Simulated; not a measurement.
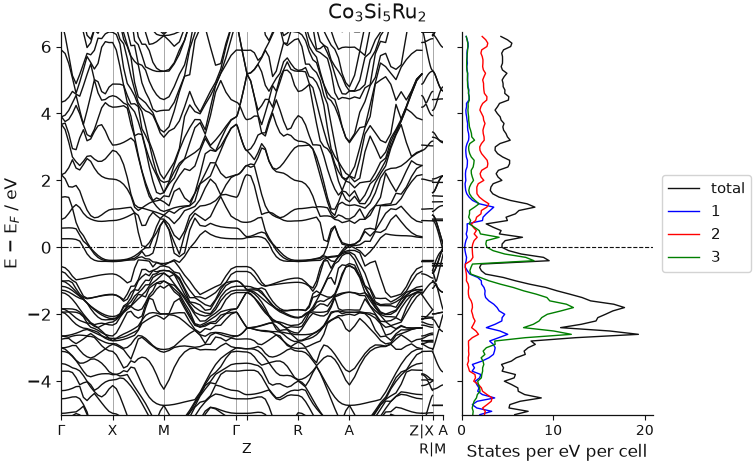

Band structure and density of states. Energies are counted from the Fermi level. The partial curves are projected on Löwdin-orthogonalised atomic shells.

Calculation on Co3Si5Ru2, space group P4/mmm (No. 123), 10 atoms in the cell; a = 2.90 Å, b = 2.90 Å, c = 13.78 Å, α = 90.00°, β = 90.00°, γ = 90.00°.

Computed with an electronic-structure code: DFT PBE, scalar-relativistic, plane waves, PAW, no spin polarisation, 14×14×4 k mesh, 420 eV cutoff, Gaussian smearing of 0.1 eV.

Assign each number in the legend. The candidates: Co, Ru, Si.

Answer. 1 is Ru; 2 is Si; 3 is Co.

Does this material conduct, going by its bands?

Answer. A metal: bands cross the Fermi level along this path.

The run has no spin polarisation, so a magnetic state may lie lower. The structure is an invented one, so it need not be a known or stable phase.

Timing: the PBE single point behind this (10 atoms in its input) took 1.8 min of wall time on 4 threads of AMD EPYC 7R43 (Zen 3), with a peak memory of 1.2 GiB. The host was shared, and the program was a development build.
